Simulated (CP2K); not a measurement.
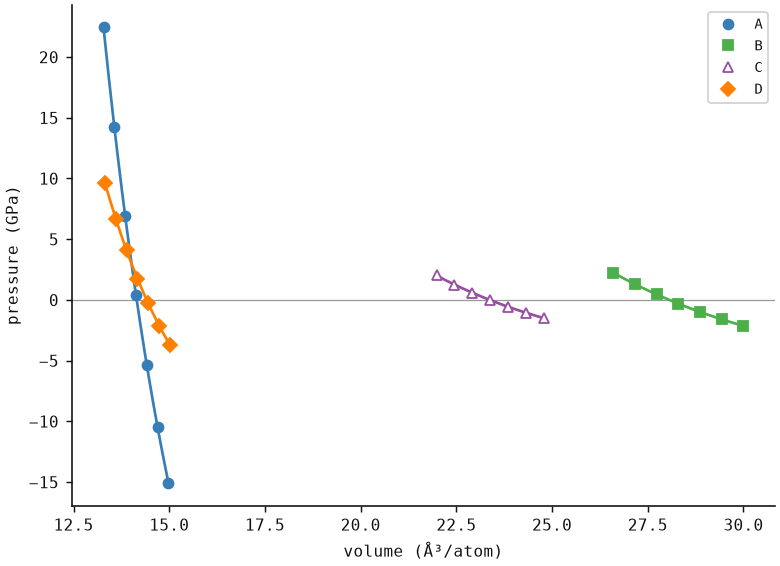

The picture above shows the pressure against volume, with one curve for each compound, for HgF₂, Na₂S, PIr₂ and SrCl₂ (all in space group Fm-3m (No. 225)). The labels are replaced by letters.

How it was computed, with CP2K 2026.2: DFT in Gaussian orbitals with a plane-wave density, no spin polarisation; energies at scaled volumes of the given cell, shape and fractions fixed, counted from the fit's minimum, third-order Birch-Murnaghan fit. Level: PBEsol.

- occupations: Fermi–Dirac
- smearing width: 0.05 eV
- potentials: GTH PBE with UZH TZVP basis

> Which letter stands for which compound?

A: PIr2; B: SrCl2; C: Na2S; D: HgF2.

Keep in mind: spin-orbit coupling left out, heavy elements (HgF2).

Cost: 4 timed runs behind this (PBEsol equation of state; inputs of 3 atoms) took 2 to 11 min of wall time each, on one thread of AMD EPYC 7R43 (Zen 3) or Arm Neoverse V2. The hosts were shared with other jobs, which can slow a run.
